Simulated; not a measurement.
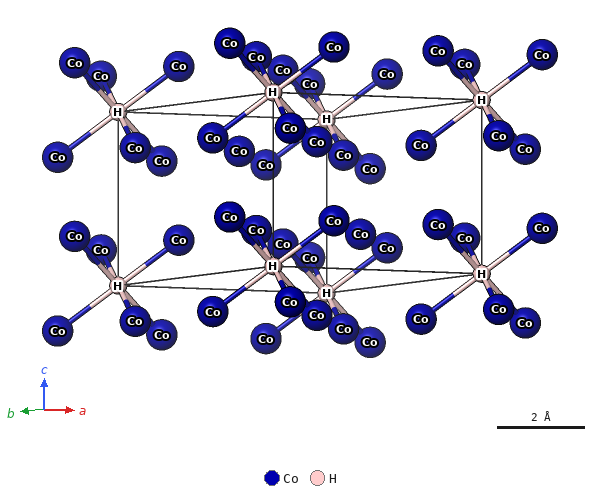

Figure 1. The starting structure (ball-and-stick view of the cell of the calculation, seen at an oblique angle).

## Geometry relaxation of Co$_{8}$H (part 1 of 3)

The run: geometry relaxation of Co$_{8}$H (9 atoms in the cell). Method and program: DFT PBE, scalar-relativistic, plane waves, PAW, spin-polarised.

The structure derives from an entry of the Crystallography Open Database. It belongs to a series of runs on one base structure; here: 1 H put on empty site 1 of 4 host cells, relaxed.

Input:
```yaml
crystal:
  lattice:
    - [4.9845489014, 0.0, 0.0]
    - [-2.4922744507, 4.3167459751, 0.0]
    - [0.0, 0.0, 4.0336830924]
  atoms:
    - { symbol: Co, position: [0.1666666667, 0.3333333333, 0.25], spin: 1.67 }
    - { symbol: Co, position: [0.1666666667, 0.8333333333, 0.25], spin: 1.67 }
    - { symbol: Co, position: [0.6666666667, 0.3333333333, 0.25], spin: 1.93 }
    - { symbol: Co, position: [0.6666666667, 0.8333333333, 0.25], spin: 1.67 }
    - { symbol: Co, position: [0.3333333333, 0.1666666667, 0.75], spin: 1.67 }
    - { symbol: Co, position: [0.3333333333, 0.6666666667, 0.75], spin: 1.93 }
    - { symbol: Co, position: [0.8333333333, 0.1666666667, 0.75], spin: 1.67 }
    - { symbol: Co, position: [0.8333333333, 0.6666666667, 0.75], spin: 1.67 }
    - { symbol: H, position: [0.0, 0.0, 0.0] }
basis:
  ecutwfc: 420
kpoints:
  mp_grid: { grid: [6, 6, 6] }
hamiltonian:
  xc: pbe
scf:
  occupations: { method: gaussian, width: 0.1 }
output:
  forces: true
  stress: true
  eigenvalues: true
  populations: true
magnetization:
  spin_polarized: true
relax:
  adjacent_minimum: "off"
  f_tol: 0.0325
  max_steps: 70
  cell: { stress_tol: 0.24 }
```

Run as:
```bash
dft run input.yaml --threads 2 --pin off --max-ram 5120MiB --backend cpu --events-out ev --progress --plain --runs-dir out
```

Log:
```
Engine: dft, aarch64-unknown-linux-gnu
Pseudopotentials: kind: paw
Pseudopotential: Co, paw, valence charge 17, recommended cutoff 420 eV (normal), Co.paw
Pseudopotential: H, paw, valence charge 1, recommended cutoff 420 eV (normal), H.paw
Functional definition: PBE
  parameter kappa = 0.804
  parameter beta = 0.06672455060314922
  exchange = pbe_x(kappa = kappa, mu = beta*pi^2/3)
  correlation = pbe_c(beta = beta)
Crystal: 9 atoms, lattice volume = 86.793 Å³
Basis set: ecut = 420 eV, 1687 PW (Γ), exchange–correlation on 72×72×54 points (8 copies of the dense FFT grid, shifted against one another)
Bands: 91, of which v1, the nominal top of the filled ones, is band 69 counted from 1 (68 counted from 0)
Symmetry: 12 space group operations
Space group: P-3m1 (ITA 164), of the structure as read, at distance tolerance 4.4e-5 Å
Magnetic group: BNS 164.85 (UNI 1315), of the structure as read, at distance tolerance 4.4e-5 Å
k-points: 34 of 216
Non-local potential: Co, projectors of the file, l = 0: 3, l = 1: 2, l = 2: 3, l = 3: 1
Non-local potential: H, projectors of the file, l = 0: 2, l = 1: 1
PAW form: soft (Blöchl's): semilocal exchange-correlation on the pseudo side does not see the compensation charge
PAW one-centre angular grid: Co, 590 points (default); XC on 64 Gauss nodes
PAW one-centre angular grid: H, 110 points (default); XC on 64 Gauss nodes
Initial density: superposition of atomic densities (chi_scale 0.1, normalization cell)
Starting moments: Σ|m| = 13.88 μB on 8 of 9 sites
Initial wavefunctions: pseudopotential atomic-orbital guess
Functional: x = pbe(κ = 0.804, μ = 0.2195149727645171), c = pbe(β = 0.06672455060314922)
SCF iter   1: F=—  HF=-41021.919466 eV  |F-HF|=—  |Δ(HF+E_count)|=         —  Δρ=1.01e-1 (↑3.89e-2 ↓1.01e-1)  dr2=9.96e0  dr2_m=8.17e-1  M=13.159 μB ∫|m|=13.706 μB  β_m=0.30  ethr=3.10e-3  ⟨swp⟩=5.0  Hψ=18877  notcnv=0  defer=190
Mixer restart at iter 1: flushing history
preconditioner: auto → Kerker (q_TF=auto, 2.944 Å⁻¹)  [metal: Δε(μ)=0.004 eV  Ē_g=8.454 eV  σ=0.100 eV  W_gap=0.02  n_scr=32 (ndim 8)  ℏωp=34.1 eV  f_vac=0.000  D(μ)=6.91/eV (n_scr^D=70)]
spin=Collinear: Kerker preconditioning applied to the charge; magnetization (m = ρ↑ − ρ↓) channel mixes plain (no charge-response kernel on spin).
SCF iter   2: F=—  HF=-41019.017841 eV  |F-HF|=—  |Δ(HF+E_count)|=    2.90e0  Δρ=4.20e-2 (↑1.77e-2 ↓4.20e-2)  dr2=8.13e-1  dr2_m=6.02e-1  M=13.122 μB ∫|m|=13.864 μB  β_m=0.37  ethr=3.10e-3  ⟨swp⟩=2.2  Hψ=9789  notcnv=0  defer=699
SCF iter   3: F=—  HF=-41021.817672 eV  |F-HF|=—  |Δ(HF+E_count)|=    2.80e0  Δρ=2.38e-2 (↑2.38e-2 ↓1.16e-2)  dr2=1.23e-1  dr2_m=2.18e-1  M=12.991 μB ∫|m|=13.943 μB  β_m=0.61  ethr=5.94e-4  ⟨swp⟩=2.0  Hψ=7256  notcnv=0  defer=702
SCF iter   4: F=—  HF=-41024.534762 eV  |F-HF|=—  |Δ(HF+E_count)|=         —  Δρ=1.91e-2 (↑1.91e-2 ↓8.62e-3)  dr2=3.80e-1  dr2_m=2.55e-2  M=12.843 μB ∫|m|=13.996 μB  β_m=0.61  ethr=8.95e-5  ⟨swp⟩=2.0  Hψ=11835  notcnv=0  defer=717
Mixer restart at iter 4: flushing history
SCF iter   5: F=—  HF=-41024.929366 eV  |F-HF|=—  |Δ(HF+E_count)|=   3.95e-1  Δρ=4.38e-3 (↑3.26e-3 ↓4.38e-3)  dr2=1.82e-2  dr2_m=3.75e-3  M=12.793 μB ∫|m|=13.995 μB  β_m=0.63  ethr=8.95e-5  ⟨swp⟩=2.0  Hψ=11943  notcnv=0  defer=717
SCF iter   6: F=—  HF=-41024.958702 eV  |F-HF|=—  |Δ(HF+E_count)|=   2.93e-2  Δρ=6.32e-3 (↑6.32e-3 ↓4.59e-3)  dr2=7.38e-2  dr2_m=1.01e-3  M=12.780 μB ∫|m|=14.001 μB  β_m=0.69  ethr=1.33e-5  ⟨swp⟩=2.0  Hψ=12175  notcnv=0  defer=751
SCF iter   7: F=—  HF=-41024.965867 eV  |F-HF|=—  |Δ(HF+E_count)|=   7.17e-3  Δρ=2.40e-3 (↑2.40e-3 ↓2.20e-3)  dr2=6.93e-3  dr2_m=4.62e-4  M=12.743 μB ∫|m|=13.998 μB  β_m=0.77  ethr=1.33e-5  ⟨swp⟩=2.0  Hψ=11625  notcnv=0  defer=717
SCF iter   8: F=—  HF=-41024.970943 eV  |F-HF|=—  |Δ(HF+E_count)|=   5.08e-3  Δρ=1.77e-3 (↑1.77e-3 ↓1.56e-3)  dr2=3.90e-3  dr2_m=1.52e-5  M=12.750 μB ∫|m|=14.004 μB  β_m=0.73  ethr=5.06e-6  ⟨swp⟩=2.0  Hψ=8532  notcnv=0  defer=732
SCF iter   9: F=—  HF=-41024.970707 eV  |F-HF|=—  |Δ(HF+E_count)|=   2.37e-4  Δρ=6.72e-4 (↑2.83e-4 ↓6.72e-4)  dr2=4.45e-4  dr2_m=7.80e-5  M=12.757 μB ∫|m|=14.008 μB  β_m=0.82  ethr=2.85e-6  ⟨swp⟩=2.0  Hψ=10811  notcnv=0  defer=735
SCF iter  10: F=—  HF=-41024.970756 eV  |F-HF|=—  |Δ(HF+E_count)|=   4.94e-5  Δρ=1.31e-4 (↑1.31e-4 ↓1.26e-4)  dr2=2.79e-5  dr2_m=8.39e-7  M=12.755 μB ∫|m|=14.010 μB  β_m=0.91  ethr=3.25e-7  ⟨swp⟩=2.0  Hψ=8311  notcnv=0  defer=736
SCF iter  11: F=—  HF=-41024.970756 eV  |F-HF|=—  |Δ(HF+E_count)|=   4.55e-7  Δρ=1.74e-4 (↑6.20e-5 ↓1.74e-4)  dr2=3.62e-5  dr2_m=2.71e-6  M=12.755 μB ∫|m|=14.010 μB  β_m=0.91  ethr=2.04e-8  ⟨swp⟩=2.0  Hψ=8530  notcnv=0  defer=739
SCF iter  12: F=—  HF=-41024.970754 eV  |F-HF|=—  |Δ(HF+E_count)|=   1.31e-6  Δρ=3.61e-5 (↑3.61e-5 ↓2.80e-5)  dr2=1.82e-6  dr2_m=1.41e-7  M=12.755 μB ∫|m|=14.011 μB  β_m=0.86  ethr=2.04e-8  ⟨swp⟩=2.1  Hψ=8111  notcnv=0  defer=738
SCF iter  13: F=—  HF=-41024.970754 eV  |F-HF|=—  |Δ(HF+E_count)|=   4.22e-7  Δρ=2.18e-5 (↑5.22e-6 ↓2.18e-5)  dr2=3.42e-7  dr2_m=8.33e-8  M=12.755 μB ∫|m|=14.011 μB  β_m=0.93  ethr=1.33e-9  ⟨swp⟩=2.0  Hψ=8504  notcnv=0  defer=738
SCF iter  14: F=—  HF=-41024.970754 eV  |F-HF|=—  |Δ(HF+E_count)|=   2.87e-8  Δρ=4.88e-6 (↑2.05e-6 ↓4.88e-6)  dr2=2.67e-8  dr2_m=3.27e-9  M=12.755 μB ∫|m|=14.011 μB  β_m=0.95  ethr=2.50e-10  ⟨swp⟩=1.6  Hψ=7160  notcnv=0  defer=738
SCF iter  15: F=-41024.970754 eV  HF=-41024.970754 eV  |F-HF|=1.36e-8  |Δ(HF+E_count)|=   2.45e-9  Δρ=3.55e-6 (↑2.03e-6 ↓3.55e-6)  dr2=1.65e-8  dr2_m=1.17e-9  M=12.755 μB ∫|m|=14.011 μB  ethr=1.95e-11  ⟨swp⟩=7.1  Hψ=25919  notcnv=0
SCF 1 converged in 15 iterations: F = -41024.970754 eV  dr2 = 1.65e-8
  greatest PAW one-centre occupation: 1.001 electrons in one spin orbital (limit 2), on the Co atom at site 4 (counted from 0), in its partial waves of l = 1
relax step   1: F+E_penalty+E_count = -41024.97075390 eV  Δ(F+E_penalty+E_count) = +0.000e0 eV  max|allowed force component| = 5.768e-1 eV/Å  Δτ_max = 0.0000 Å  P = +6.061 GPa  Ω = 86.793 Å³  (15 SCF iters, dr2 threshold 1.00e-7 eV, accepted)
Crystal: 9 atoms, lattice volume = 87.947 Å³
Basis set: ecut = 420 eV, 1699 PW (Γ), exchange–correlation on 72×72×54 points (8 copies of the dense FFT grid, shifted against one another)
Initial density: handed on by an earlier stage of this run
Starting moments: Σ|m| = 13.88 μB on 8 of 9 sites; this step starts from the density that it was given
Initial wavefunctions: those handed on with the density
iter 1 solved again at ethr=2.08e-5 eV; its pass at ethr=3.10e-3 eV (dr2=2.85e-2 eV) is discarded
SCF iter   1: F=—  HF=-41025.042653 eV  |F-HF|=—  |Δ(HF+E_count)|=         —  Δρ=3.64e-3 (↑3.64e-3 ↓3.39e-3)  dr2=2.78e-2  dr2_m=3.23e-3  M=12.783 μB ∫|m|=14.067 μB  β_m=0.65  ethr=2.08e-5  ⟨swp⟩=2.0  Hψ=25297  notcnv=0
preconditioner: auto → none  [metal: Δε(μ)=0.011 eV  Ē_g=8.737 eV  σ=0.100 eV  W_gap=0.06  n_scr=8 (ndim 8)  ℏωp=33.8 eV  f_vac=0.000  D(μ)=5.45/eV (n_scr^D=58)]
SCF iter   2: F=—  HF=-41025.042040 eV  |F-HF|=—  |Δ(HF+E_count)|=   6.13e-4  Δρ=4.31e-3 (↑4.31e-3 ↓3.69e-3)  dr2=3.32e-2  dr2_m=6.43e-4  M=12.772 μB ∫|m|=14.055 μB  β_m=0.32  ethr=2.03e-5  ⟨swp⟩=2.0  Hψ=12309  notcnv=0
SCF iter   3: F=—  HF=-41025.033998 eV  |F-HF|=—  |Δ(HF+E_count)|=   8.04e-3  Δρ=1.15e-3 (↑8.83e-4 ↓1.15e-3)  dr2=1.15e-4  dr2_m=7.46e-4  M=12.782 μB ∫|m|=14.065 μB  β_m=0.53  ethr=2.03e-5  ⟨swp⟩=2.0  Hψ=9380  notcnv=0  defer=1
SCF iter   4: F=—  HF=-41025.036590 eV  |F-HF|=—  |Δ(HF+E_count)|=   2.59e-3  Δρ=5.59e-4 (↑3.64e-4 ↓5.59e-4)  dr2=3.82e-4  dr2_m=4.86e-5  M=12.788 μB ∫|m|=14.073 μB  β_m=0.52  ethr=8.42e-8  ⟨swp⟩=2.1  Hψ=11053  notcnv=0  defer=3
SCF iter   5: F=—  HF=-41025.037280 eV  |F-HF|=—  |Δ(HF+E_count)|=   6.90e-4  Δρ=3.36e-4 (↑1.07e-4 ↓3.36e-4)  dr2=9.72e-5  dr2_m=2.32e-5  M=12.791 μB ∫|m|=14.077 μB  β_m=0.76  ethr=8.42e-8  ⟨swp⟩=2.0  Hψ=10861  notcnv=0  defer=4
SCF iter   6: F=—  HF=-41025.037863 eV  |F-HF|=—  |Δ(HF+E_count)|=   5.83e-4  Δρ=1.99e-4 (↑1.99e-4 ↓1.02e-4)  dr2=3.30e-5  dr2_m=7.18e-6  M=12.796 μB ∫|m|=14.085 μB  β_m=0.68  ethr=7.10e-8  ⟨swp⟩=2.0  Hψ=10822  notcnv=0  defer=9
SCF iter   7: F=—  HF=-41025.037862 eV  |F-HF|=—  |Δ(HF+E_count)|=   1.50e-6  Δρ=1.08e-4 (↑5.57e-5 ↓1.08e-4)  dr2=1.15e-5  dr2_m=1.95e-6  M=12.797 μB ∫|m|=14.086 μB  β_m=0.63  ethr=2.41e-8  ⟨swp⟩=2.0  Hψ=10672  notcnv=0  defer=10
SCF iter   8: F=—  HF=-41025.037868 eV  |F-HF|=—  |Δ(HF+E_count)|=   6.68e-6  Δρ=3.92e-5 (↑3.92e-5 ↓2.56e-5)  dr2=1.57e-6  dr2_m=2.77e-7  M=12.797 μB ∫|m|=14.088 μB  β_m=0.71  ethr=8.39e-9  ⟨swp⟩=2.0  Hψ=8890  notcnv=0  defer=10
SCF iter   9: F=—  HF=-41025.037868 eV  |F-HF|=—  |Δ(HF+E_count)|=   2.23e-7  Δρ=1.62e-5 (↑1.62e-5 ↓1.33e-5)  dr2=5.20e-7  dr2_m=3.19e-8  M=12.797 μB ∫|m|=14.088 μB  β_m=0.60  ethr=1.14e-9  ⟨swp⟩=2.0  Hψ=8453  notcnv=0  defer=10
SCF iter  10: F=—  HF=-41025.037868 eV  |F-HF|=—  |Δ(HF+E_count)|=   4.79e-8  Δρ=5.68e-6 (↑4.18e-6 ↓5.68e-6)  dr2=2.80e-8  dr2_m=7.20e-9  M=12.797 μB ∫|m|=14.088 μB  β_m=0.68  ethr=3.80e-10  ⟨swp⟩=2.0  Hψ=8455  notcnv=0  defer=10
SCF iter  11: F=-41025.037867 eV  HF=-41025.037868 eV  |F-HF|=7.15e-7  |Δ(HF+E_count)|=   8.12e-8  Δρ=2.88e-5 (↑3.60e-6 ↓2.88e-5)  dr2=8.14e-7  dr2_m=1.33e-7  M=12.797 μB ∫|m|=14.088 μB  ethr=2.04e-11  ⟨swp⟩=1.9  Hψ=19047  notcnv=0
SCF 2 converged in 11 iterations: F = -41025.037867 eV  dr2 = 8.14e-7
  greatest PAW one-centre occupation: 1.001 electrons in one spin orbital (limit 2), on the Co atom at site 6 (counted from 0), in its partial waves of l = 1
relax step   2: F+E_penalty+E_count = -41025.03786732 eV  Δ(F+E_penalty+E_count) = -6.711e-2 eV  max|allowed force component| = 3.526e-1 eV/Å  Δτ_max = 0.0108 Å  P = +2.683 GPa  Ω = 87.947 Å³  energy of the carried Pulay correction = -1.528e-3 eV  (11 SCF iters, dr2 threshold 9.00e-7 eV, accepted)
Crystal: 9 atoms, lattice volume = 88.845 Å³
iter 1 solved again at ethr=3.09e-5 eV; its pass at ethr=3.10e-3 eV (dr2=4.24e-2 eV) is discarded
```

Time and hardware: the PBE cell relaxation behind this (9 atoms in its input) needed 2.8 min on 2 threads of Arm Neoverse V2, with a peak memory of 0.73 GiB. The machine was shared, and the program was a development build.
